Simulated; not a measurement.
# Pb₂Bi₂Te₂S₃: from ε₂ to the dielectric constant ε∞

Pb₂Bi₂Te₂S₃, trigonal, space group P3̄m1 (No. 164), a = 4.258 Å and c = 16.943 Å. The response was computed with r²SCAN, from independent transitions between the bands, on a mesh of 6 × 6 × 2 k-points, with Gaussian lines of 0.17 eV full width. The field points across the optic axis.

By the Kramers–Kronig relation, ε₂ at all energies fixes ε₁ at zero, which with the ions held still is ε∞.

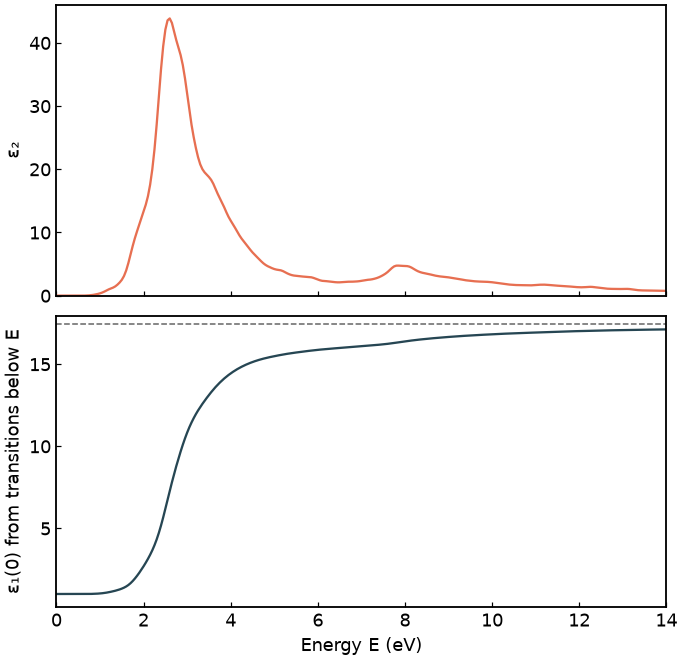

The lower curve adds up the transitions by ε₁(0) = 1 + (2/π) ∫ ε₂(E)/E dE, from zero to the energy on the axis. The dashed line marks where the run's own curve of ε₁ starts, 17.42. Half of what exceeds 1 is reached at 2.8 eV; transitions above 8 eV add 1.03. The integral ends at 17.11, so a small part comes from transitions beyond the plot. Weighted with E instead of 1/E, the same integral counts electrons: up to 14 eV it comes to 44.8 electrons for each Pb₂Bi₂Te₂S₃.

Without local fields ε∞ as a rule comes out larger than with them. Two errors of the gap work against each other: r²SCAN as a rule makes it too small, and leaving out spin–orbit coupling, which is sizeable for Bi, Pb and Te, as a rule makes it too large.

Measured cost: 1.9 min on 4 threads of Intel Xeon 6975P-C (Granite Rapids), shared host (SCF and optical response, r2SCAN, Bi2Te2Pb2S3, 9 atoms, k-mesh 6×6×2, cutoff 500 eV, dense mesh 6×6×2).
